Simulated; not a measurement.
# BaZnPF: crystal structure

BaZnPF (space group P4/nmm, No. 129); a = 4.141 Å and c = 9.497 Å. The picture shows the structure after relaxing cell and atoms with r²SCAN.

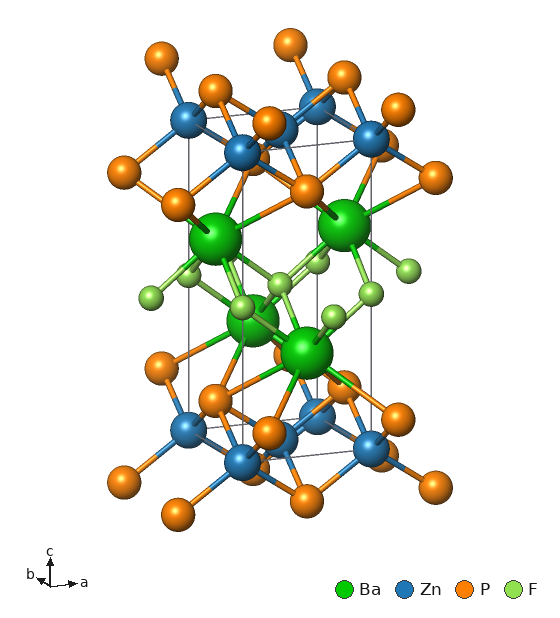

Thin lines mark the conventional cell. Atoms beyond the cell are drawn where they complete the neighbours of those inside.

Around each Ba lie four F and four P, at the corners of a distorted square antiprism, four at 2.62 Å and four at 3.41 Å. Each Zn has four P neighbours, 2.50 Å away, at the corners of a tetrahedron. The ZnP₄ tetrahedra share edges and corners with one another. Each P is bound to four Ba and four Zn. Each F is bound to four Ba. The bonds link all atoms into one three-dimensional net.

With 2 formula units in a cell of 162.9 Å³ the density is 5.15 g/cm³.

Run time: 20 s on 8 threads of Arm Neoverse V2, shared host (cell relaxation, r2SCAN, BaZnPF, 8 atoms, k-mesh 7×7×3, cutoff 500 eV).
